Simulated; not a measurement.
# Vibrational modes of SrC₂

SrC₂ (space group I4/mmm, No. 139); a = 3.991 Å and c = 6.684 Å. Drawn are two of the zone-centre modes. The arrows give direction and relative size of each atom's displacement. Modes computed with LDA by linear response (a plane-wave cutoff of 420 eV and 12 × 12 × 12 k-points), at the computed lattice constants.

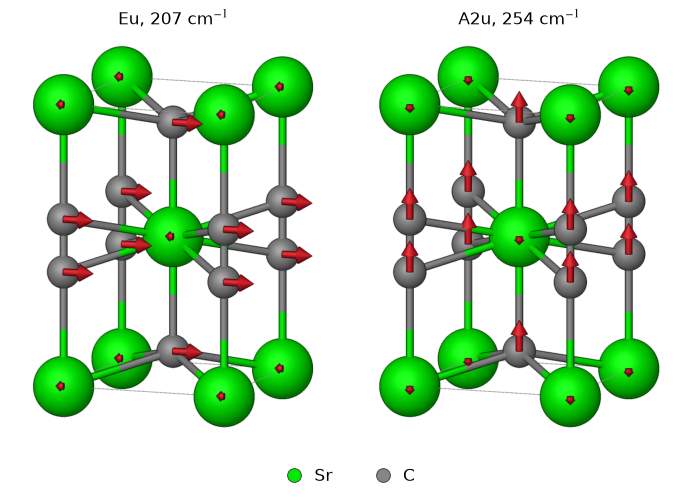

The Eu mode at 207 cm⁻¹ is twofold, so the motion can also point elsewhere; in it C has 78 % of the kinetic energy. It absorbs infrared light. The A2u mode at 254 cm⁻¹: C has 78 % of the kinetic energy. For polar vibrations these are the transverse frequencies; the longitudinal partner, which the crystal's own electric field lifts, lies higher.

Away from the zone centre this structure has imaginary frequencies with LDA, so it isn't stable at this level.

Measured cost: 2.3 min on 4 threads of Arm Neoverse V2, shared host (DFPT phonons and Raman tensors, LDA, SrC2, 3 atoms, k-mesh 12×12×12, cutoff 420 eV).
